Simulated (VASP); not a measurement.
# MnSb: a set of VASP runs

Several runs on MnSb, each with its own level, job or cell. The steps: reference run, relaxing cell and atoms (optB88-vdW + SOC, cell compressed, through ASE), relaxing cell and atoms (vdW-DF2, through ASE) and total energy, forces and stress (r2SCAN, through ASE), changed input. Left out of this account: 1 further run (ase bfgs: it ended without a result to show). The start is a cell from a database of measured crystal structures.

Main program and level: VASP 6.6.1; PBE, spin-polarised from a ferromagnetic start; plane waves and PAW (Sb, Mn_pv), in the first sound run; inputs show where later runs differ.

The database entry behind the starting cell differs from later determinations by our own check (a about 0.5 % long), so it need not match the best structure at ambient conditions.

## (1) The starting structure

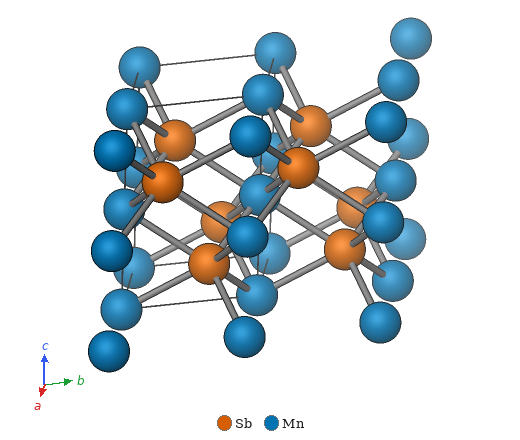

The starting structure, seen slightly off an axis (antimony orange, manganese blue). 2×2×1 cells are drawn. Bonds to atoms that aren't drawn are left out. Some periodic images of atoms are drawn too.

Coordinates:

```cif
data_structure
_symmetry_space_group_name_H-M 'P6_3/mmc'
_symmetry_Int_Tables_number 194
_cell_length_a 4.1500
_cell_length_b 4.1500
_cell_length_c 5.7800
_cell_angle_alpha 90.000
_cell_angle_beta 90.000
_cell_angle_gamma 120.000
_cell_volume 86.21
loop_
_atom_site_label
_atom_site_type_symbol
_atom_site_symmetry_multiplicity
_atom_site_Wyckoff_symbol
_atom_site_fract_x
_atom_site_fract_y
_atom_site_fract_z
_atom_site_occupancy
Sb1 Sb 2 c 0.66667 0.33333 0.75000 1
Mn1 Mn 2 a 0.00000 0.00000 0.50000 1
```

## (2) Reference run

A single point gives energy, forces and stress at these settings. PBE, the usual starting point, adds the gradient of the density.

Input file INCAR:

```
SYSTEM = MnSb
PREC = Accurate
ENCUT = 400
EDIFF = 1E-06
NELM = 100
ISMEAR = -1
SIGMA = 0.05
LREAL = .FALSE.
ALGO = Normal
GGA = PE
ISPIN = 2
MAGMOM = 0 0 4 4
LMAXMIX = 4
LORBIT = 11
LWAVE = .FALSE.
LCHARG = .FALSE.
KPAR = 2
ISIF = 2
```

Input file POSCAR:

```
MnSb
1.0
    4.1500000000      0.0000000000      0.0000000000
   -2.0750000000      3.5940054257      0.0000000000
    0.0000000000      0.0000000000      5.7800000000
Sb Mn
2 2
Direct
    0.6666666667      0.3333333333      0.7500000000
    0.3333333333      0.6666666667      0.2500000000
    0.0000000000      0.0000000000      0.5000000000
    0.0000000000      0.0000000000      0.0000000000
```

Input file KPOINTS:

```
Automatic mesh
0
Gamma
7 7 5
0 0 0
```

The projector-augmented-wave data sets are Sb and Mn_pv (PBE family, release 64).

Started as:

```sh
> mpirun -np 2 vasp_std
```

The program printed:

```text
[banner, memory and clock lines left out]
running    2 mpi-ranks, on    1 nodes
 distrk:  each k-point on    1 cores,    2 groups
 distr:  one band on    1 cores,    1 groups

 POSCAR found type information on POSCAR SbMn
 POSCAR found :  2 types and       4 ions
 LDA part: xc-table for (Slater+PW92), standard interpolation
 POSCAR, INCAR and KPOINTS ok, starting setup
 FFT: planning ... GRIDC
 FFT: planning ... GRID_SOFT
 FFT: planning ... GRID
 WAVECAR not read
 entering main loop
       N       E                     dE             d eps       ncg     rms          rms(c)
DAV:   1     0.269028498767E+03    0.26903E+03   -0.17041E+04  2912   0.116E+03
DAV:   2    -0.124364900229E+02   -0.28146E+03   -0.27045E+03  2570   0.339E+02
DAV:   3    -0.277783504952E+02   -0.15342E+02   -0.14910E+02  2924   0.864E+01
DAV:   4    -0.281124521771E+02   -0.33410E+00   -0.33279E+00  2778   0.124E+01
DAV:   5    -0.281190042975E+02   -0.65521E-02   -0.65469E-02  2848   0.208E+00    0.148E+01
DAV:   6    -0.292003306554E+02   -0.10813E+01   -0.29824E+01  2692   0.534E+01    0.199E+01
DAV:   7    -0.262130723778E+02    0.29873E+01   -0.12054E+01  2598   0.380E+01    0.599E+00
DAV:   8    -0.263165692761E+02   -0.10350E+00   -0.70594E-01  2634   0.479E+00    0.269E+00
DAV:   9    -0.263056779601E+02    0.10891E-01   -0.16519E-01  2706   0.330E+00    0.128E+00
DAV:  10    -0.263080806184E+02   -0.24027E-02   -0.14935E-02  2652   0.837E-01    0.700E-01
DAV:  11    -0.263091172038E+02   -0.10366E-02   -0.21760E-03  2852   0.389E-01    0.323E-01
DAV:  12    -0.263093933294E+02   -0.27613E-03   -0.98571E-04  2838   0.259E-01    0.117E-01
DAV:  13    -0.263094101406E+02   -0.16811E-04   -0.15409E-04  2724   0.906E-02    0.656E-02
DAV:  14    -0.263094256306E+02   -0.15490E-04   -0.43800E-05  2662   0.494E-02    0.243E-02
DAV:  15    -0.263094257488E+02   -0.11818E-06   -0.30847E-06  2378   0.172E-02
   1 F= -.26309426E+02 E0= -.26299746E+02  d E =-.193603E-01  mag=     6.7123
```

The job ended after 35 s (2 MPI ranks of Intel Xeon Platinum 8375C at 2.90GHz (Ice Lake), shared host; peak memory 0.43 GiB).

The logs omit lines about the potential files and the build; timing stands in the text.

Parts of OUTCAR (step 2):

```text
ion  position               nearest neighbor table
   1  0.667  0.333  0.750-   3 2.80   4 2.80   3 2.80   4 2.80   3 2.80   4 2.80   2 3.75   2 3.75
                             2 3.75   2 3.75   2 3.75   2 3.75
   2  0.333  0.667  0.250-   3 2.80   4 2.80   3 2.80   4 2.80   3 2.80   4 2.80   1 3.75   1 3.75
                             1 3.75   1 3.75   1 3.75   1 3.75
   3  0.000  0.000  0.500-   1 2.80   2 2.80   2 2.80   1 2.80   1 2.80   2 2.80   4 2.89   4 2.89

  LATTYP: Found a hexagonal cell.
 ALAT       =     4.1500000000
 C/A-ratio  =     1.3927710843

 Subroutine GETGRP returns: Found 24 space group operations
 (whereof 12 operations were pure point group operations)

The static configuration has the point symmetry D_3d.
 The point group associated with its full space group is D_6h.

 Found     24 irreducible k-points:

   k-points           NKPTS =     24   k-points in BZ     NKDIM =     24   number of bands    NBANDS=     26

   dimension x,y,z NGX =    28 NGY =   28 NGZ =   40
   dimension x,y,z NGXF=    56 NGYF=   56 NGZF=   80

   ENCUT  =  400.0 eV  29.40 Ry    5.42 a.u.   6.77  6.77  9.43*2*pi/ulx,y,z

   NELECT =      36.0000    total number of electrons

 k-points in reciprocal lattice and weights: Automatic mesh
   0.00000000  0.00000000  0.00000000       0.004
   0.14285714  0.00000000  0.00000000       0.024
   0.28571429  0.00000000  0.00000000       0.024
   0.42857143 -0.00000000  0.00000000       0.024
   0.14285714  0.14285714  0.00000000       0.024
   0.28571429  0.14285714  0.00000000       0.049
   0.42857143  0.14285714  0.00000000       0.024
   0.28571429  0.28571429  0.00000000       0.024
   0.00000000  0.00000000  0.20000000       0.008
[...]
0.42857143  0.14285714  0.40000000       0.049
   0.28571429  0.28571429  0.40000000       0.049

 average (electrostatic) potential at core
       1 -84.9906       2 -84.9906       3 -67.2018       4 -67.2018

 E-fermi :   7.6539

 spin component 1
 k-point     1 :       0.0000    0.0000    0.0000
  band No.  band energies     occupation
    ...
     15       5.0305      1.00000
     16       5.0305      1.00000
     17       5.7716      1.00000
     18       5.7716      1.00000
     19       7.1208      0.99998
     20       8.1503      0.00005
     21       8.1503      0.00005
     22       9.9049      0.00000
     23       9.9049      0.00000
     24      10.2777      0.00000
    ...

 k-point     2 :       0.1429    0.0000    0.0000
  band No.  band energies     occupation
    ...
     17       5.7370      1.00000
     18       5.7703      1.00000
     19       6.7867      1.00000
     20       7.0615      0.99999
     21       7.5414      0.90462
     22       8.8937      0.00000
     23      10.1725      0.00000
     24      10.2343      0.00000
     25      11.8305      0.00000
     26      12.7969      0.00000

 k-point     3 :       0.2857    0.0000    0.0000
  band No.  band energies     occupation
    ...
     17       5.6171      1.00000
     18       5.6796      1.00000
     19       5.7673      1.00000
     20       6.5422      1.00000
     21       6.8022      1.00000
     22       7.7224      0.20268
     23       9.3299      0.00000
     24      10.5656      0.00000
     25      11.4663      0.00000
     26      12.5998      0.00000

 k-point     4 :       0.4286   -0.0000    0.0000
  band No.  band energies     occupation
    ...
     18       5.6428      1.00000
     19       5.6814      1.00000
     20       5.7650      1.00000
     21       6.0626      1.00000
     22       6.8879      1.00000
     23       8.4531      0.00000
     24      10.7047      0.00000
     25      11.1866      0.00000
     26      12.1297      0.00000

 k-point     5 :       0.1429    0.1429    0.0000
  band No.  band energies     occupation
    ...
     17       5.6970      1.00000
     18       5.7617      1.00000
     19       5.7649      1.00000
     20       6.5434      1.00000
     21       6.9300      1.00000
     22       9.0437      0.00000
     23       9.2616      0.00000
     24       9.7121      0.00000
     25      11.9148      0.00000
     26      12.6749      0.00000

 k-point     6 :       0.2857    0.1429    0.0000
  band No.  band energies     occupation
    ...
     17       5.3447      1.00000
     18       5.6619      1.00000
     19       5.7557      1.00000
     20       5.8204      1.00000
     21       6.5583      1.00000
     22       7.8164      0.03734
     23       8.6564      0.00000
     24       9.2977      0.00000
     25      10.9219      0.00000
     26      12.1849      0.00000

  Total       -1.7722426     -1.7722426     -2.3154614      0.0000000     -0.0000000      0.0000000
  in kB      -32.9366249    -32.9366249    -43.0321907      0.0000000     -0.0000000      0.0000000
  external PRESSURE =     -36.3018135 kB  Pullay stress =       0.0000000 kB

  energy-cutoff  :      400.00
  volume of cell :       86.21
      direct lattice vectors                 reciprocal lattice vectors
     4.150000000  0.000000000  0.000000000     0.240963855  0.139120547  0.000000000
    -2.075000000  3.594005426  0.000000000     0.000000000  0.278241094  0.000000000
     0.000000000  0.000000000  5.780000000     0.000000000  0.000000000  0.173010381

 POSITION                                       TOTAL-FORCE (eV/Angst)
 -----------------------------------------------------------------------------------
      2.07500      1.19800      4.33500        -0.000000      0.000000      0.000000
     -0.00000      2.39600      1.44500         0.000000     -0.000000      0.000000
      0.00000      0.00000      2.89000        -0.000000      0.000000      0.000000
      0.00000      0.00000      0.00000        -0.000000      0.000000      0.000000
 -----------------------------------------------------------------------------------
    total drift:                               -0.000000      0.000000      0.000000

  FREE ENERGIE OF THE ION-ELECTRON SYSTEM (eV)
  ---------------------------------------------------
  free  energy   TOTEN  =       -26.3094257488 eV

  energy  without entropy=      -26.2900654886  energy(sigma->0) =      -26.29974562

 total charge
# of ion       s       p       d       tot
------------------------------------------
    1        1.142   1.263   0.041   2.445
    2        1.142   1.263   0.041   2.445
    3        0.274   6.208   5.031  11.513
    4        0.274   6.208   5.031  11.513
--------------------------------------------------
tot          2.831  14.942  10.144  27.917

 magnetization (x)
# of ion       s       p       d       tot
------------------------------------------
    1        0.011  -0.147   0.006  -0.130
    2        0.011  -0.147   0.006  -0.130
    3        0.038   0.026   3.343   3.406
    4        0.038   0.026   3.343   3.406
--------------------------------------------------
tot          0.097  -0.242   6.697   6.553

[... 6 further parts left out ...]
```

The magnetic state follows from one typed start and may not be the lowest. The k-mesh is coarse for a metal. LASPH is off, so gradient terms of the non-spherical density inside the spheres are left out; for open d or f shells this can shift gaps and moments. At this level the cell is under a tension of 3.6 GPa, so at these settings it is away from equilibrium.

Numbers from this step:

```yaml
scf_cycles: 15
electrons: 36
bands: 26
irreducible_k_points: 24
symmetry_operations: 24
free_energy_toten: -26.31 eV
energy_at_zero_smearing: -26.30 eV
fermi_energy: 7.654 eV
pressure: -3.630 GPa
moment_of_the_cell_from_the_last_line_of_the_log: 6.712 μB
metallic: yes
```

Spin moment in the PAW sphere by atom:

```
atom  spin moment in the PAW sphere (μB)
 Sb1                               -0.13
 Sb2                               -0.13
 Mn3                                3.41
 Mn4                                3.41
```

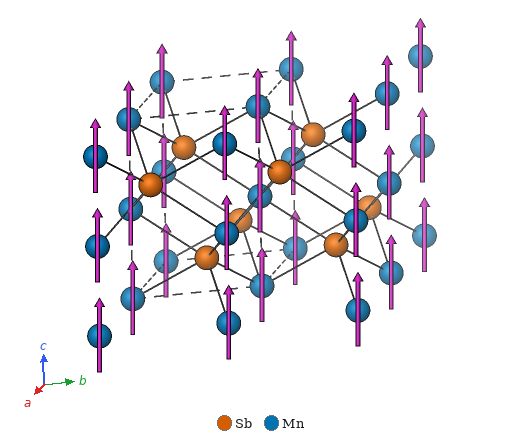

Spin moment in the PAW sphere as arrows, the longest 3.41 μB. Up and down stand for the sign. Arrows give size and sign along the axis of quantisation, drawn up and down the page. Bonds to atoms that aren't drawn are left out. 2×2×1 cells are drawn. Some periodic images of atoms are drawn too.

The pressure is -3.63 GPa and the largest force 0.000 eV/Å, so the cell is not at a minimum at these settings.

## (3) Relaxing cell and atoms (optB88-vdW + SOC, through ASE)

This step: optB88-vdW, spin-orbit coupling, spin-polarised from a ferrimagnetic start; plane waves and PAW (Sb, Mn_pv) (VASP 6.6.1).

The start need not lie at this functional's minimum. ISIF = 3 frees volume, shape and positions, and EDIFFG sets the threshold on forces and stress at which the search stops. optB88-vdW pairs nonlocal correlation with a B88-type exchange refitted to the binding of molecular dimers. LUSE_VDW switches on a nonlocal correlation term for dispersion. Spin-orbit coupling needs spinors and the noncollinear program, where each band holds one electron.

Input file run.py:

```python
import numpy as np
from ase.calculators.vasp import Vasp
from ase.io import read

atoms = read('MnSb.cif')

calc = Vasp(
    pp='PBE',
    prec='Accurate',
    encut=400,
    ediff=1e-06,
    nelm=100,
    ismear=1,
    sigma=0.2,
    lreal=False,
    algo='Normal',
    gga='BO',
    aggac=0.0,
    luse_vdw=True,
    param1=0.1833333333,
    param2=0.22,
    lasph=True,
    lnoncollinear=True,
    nbands=48,
    gga_compat=False,
    lsorbit=True,
    lorbmom=True,
    isym=-1,
    lmaxmix=4,
    lorbit=11,
    lwave=False,
    lcharg=False,
    kpar=2,
    ibrion=2,
    nsw=60,
    isif=3,
    ediffg=-0.01,
    pp_version='64',
    setups={'Sb': '', 'Mn': '_pv'},
    kpts=(5, 5, 3),
    gamma=True,
    txt='vasp.out',
    custom={'MAGMOM': '0 0 0 0 0 0 2.828 2.828 0 -1.414 -1.414 -0'},
)
atoms.calc = calc

print("energy (eV):", round(atoms.get_potential_energy(), 6))
print("Fermi level (eV):", round(calc.get_fermi_level(), 4))
print("forces (eV/A):")
print(np.round(atoms.get_forces(), 4))
print("stress (GPa, Voigt, tension positive):", np.round(atoms.get_stress() * 160.21766, 3))
print("cell (A, degrees):", np.round(atoms.cell.cellpar(), 4))
print("volume (A^3):", round(atoms.get_volume(), 4))
print("positions:")
print(np.round(atoms.get_scaled_positions(), 5))
```

Input file MnSb.cif:

```cif
data_MnSb
_cell_length_a 4.03624363
_cell_length_b 4.03624363
_cell_length_c 5.62156342
_cell_angle_alpha 90.00000000
_cell_angle_beta 90.00000000
_cell_angle_gamma 120.00000000
_space_group_name_H-M_alt 'P1'
_space_group_name_Hall 'P 1'
_space_group_IT_number 1
loop_
_space_group_symop_operation_xyz
'x,y,z'
loop_
_atom_site_label
_atom_site_type_symbol
_atom_site_symmetry_multiplicity
_atom_site_Wyckoff_symbol
_atom_site_fract_x
_atom_site_fract_y
_atom_site_fract_z
_atom_site_occupancy
Sb1 Sb 1 a 0.6666666667 0.3333333333 0.7500000000 1
Sb2 Sb 1 a 0.3333333333 0.6666666667 0.2500000000 1
Mn1 Mn 1 a 0.0000000000 0.0000000000 0.5000000000 1
Mn2 Mn 1 a 0.0000000000 0.0000000000 0.0000000000 1
```

Started as:

```sh
> export ASE_VASP_COMMAND="mpirun -np 2 vasp_ncl"
> python run.py
```

The program printed:

```text
energy (eV): -15.392463
Fermi level (eV): 8.4539
forces (eV/A):
[[ 0.0013  0.      0.0016]
 [-0.0012  0.     -0.0011]
 [-0.      0.     -0.0001]
 [-0.0001 -0.0001 -0.0003]]
stress (GPa, Voigt, tension positive): [ 0.422  0.422 -0.403 -0.001 -0.    -0.004]
cell (A, degrees): [  4.0362   4.0362   5.6216  90.      90.     120.    ]
volume (A^3): 79.3127
positions:
[[0.66667 0.33333 0.75   ]
 [0.33333 0.66667 0.25   ]
 [0.      0.      0.5    ]
 [0.      0.      0.     ]]
```

Wall time 10 min (2 MPI ranks); peak memory 1.5 GiB.

ASE turned this into the INCAR:

```
AGGAC = 0.000000
ENCUT = 400.000000
PARAM1 = 0.183333
PARAM2 = 0.220000
SIGMA = 0.200000
EDIFF = 1.00e-06
EDIFFG = -1.00e-02
ALGO = Normal
GGA = BO
PREC = Accurate
IBRION = 2
ISIF = 3
ISMEAR = 1
ISYM = -1
KPAR = 2
LMAXMIX = 4
LORBIT = 11
NBANDS = 48
NELM = 100
NSW = 60
LASPH = .TRUE.
LCHARG = .FALSE.
LUSE_VDW = .TRUE.
LWAVE = .FALSE.
LSORBIT = .TRUE.
LNONCOLLINEAR = .TRUE.
GGA_COMPAT = .FALSE.
LORBMOM = .TRUE.
LREAL = .FALSE.
MAGMOM = 0 0 0 0 0 0 2.828 2.828 0 -1.414 -1.414 -0  # <Custom ASE key>
```

The KPOINTS that ASE wrote:

```
KPOINTS created by Atomic Simulation Environment
0
Gamma
5 5 3
0 0 0
```

vasp.out:

```text
[banner, memory and clock lines left out]
running    2 mpi-ranks, on    1 nodes
[...]
|                                                                             |
|               ----> ADVICE to this user running VASP <----                  |
|                                                                             |
|     You have switched on vdW-DFT.                                           |
|     This routine was written and supplied by Jiri Klimes. We recommend      |
|     that you carefully read and cite the following publications:            |
|       J. Klimes, D.R. Bowler, A. Michelides                                 |
|          J. Phys.: Cond Matt. 22 022201 (2010)                              |
|       J. Klimes, D.R. Bowler, A. Michelides                                 |
|          Phys. Rev. B. 83, 195131 (2011)                                    |
|     and references therein.                                                 |
|                                                                             |

|                                                                             |
|               ----> ADVICE to this user running VASP <----                  |
|                                                                             |
|     You enforced a specific xc type in the INCAR file but a different       |
|     [... a line on the potential file left out ...]
|     I HOPE YOU KNOW WHAT YOU ARE DOING!                                     |
|                                                                             |

 LDA part: xc-table for (Slater+PW92), standard interpolation
 POSCAR, INCAR and KPOINTS ok, starting setup
[...]
entering main loop
       N       E                     dE             d eps       ncg     rms          rms(c)
DAV:   1     0.337037825613E+03    0.33704E+03   -0.16517E+04  8432   0.128E+03
DAV:   2     0.866916305808E+01   -0.32837E+03   -0.31531E+03  7680   0.391E+02
DAV:   3    -0.159471044517E+02   -0.24616E+02   -0.23610E+02  8856   0.115E+02
DAV:   4    -0.167956287821E+02   -0.84852E+00   -0.84187E+00  8136   0.194E+01
[...]
DAV:  29    -0.153874090908E+02    0.19562E-03   -0.56186E-03  7200   0.429E-01    0.308E-02
DAV:  30    -0.153874517825E+02   -0.42692E-04   -0.62856E-03  7200   0.461E-01    0.314E-02
DAV:  31    -0.153873908264E+02    0.60956E-04   -0.61877E-03  7200   0.466E-01    0.270E-02
 hard stop encountered!  aborting job ...
|                                                                             |
|           W    W    AA    RRRRR   N    N  II  N    N   GGGG   !!!           |
|           W    W   A  A   R    R  NN   N  II  NN   N  G    G  !!!           |
|           W    W  A    A  R    R  N N  N  II  N N  N  G       !!!           |
|           W WW W  AAAAAA  RRRRR   N  N N  II  N  N N  G  GGG   !            |
|           WW  WW  A    A  R   R   N   NN  II  N   NN  G    G                |
|           W    W  A    A  R    R  N    N  II  N    N   GGGG   !!!           |
|                                                                             |
|     The electronic self-consistency was not achieved in the given           |
|     number of steps (NELM). The forces and other quantities evaluated       |
|     might not be reliable so examine the results carefully. If you find     |
|     spurious results, we suggest increasing NELM, if you were close to      |
|     convergence or switching to a different ALGO or adjusting the           |
|     density mixing parameters otherwise.                                    |
|                                                                             |

 soft stop encountered!  aborting job ...
   1 F= -.15387391E+02 E0= -.15392463E+02  d E =0.152152E-01  mag=     0.0017    -0.0001    -0.0050
 deleting file STOPCAR
```

The run was stopped at its time limit, by a STOPCAR file.

More ranks or a longer limit would be the way on.

(Part 1 of 3 ends here.)

[Lines on the potential files, build, host, timing and source positions are cut from VASP's logs without a mark.]

[Logs are printed without paths, hosts, clocks, repeated set-up lines and the standing remarks that a program may print on its own settings, such as how far it seeks lower states.]

[Hosts, paths, dates, database ids (printed as entryN), source tags and the programs' standing remarks are cut or masked in the printed files.]

[A measured line is paired with the nearest computed mode of its activity, which favours agreement.]

[In band tables of VASP the shares of atoms and orbitals are scaled to a sum of 1 inside the atoms' spheres.]
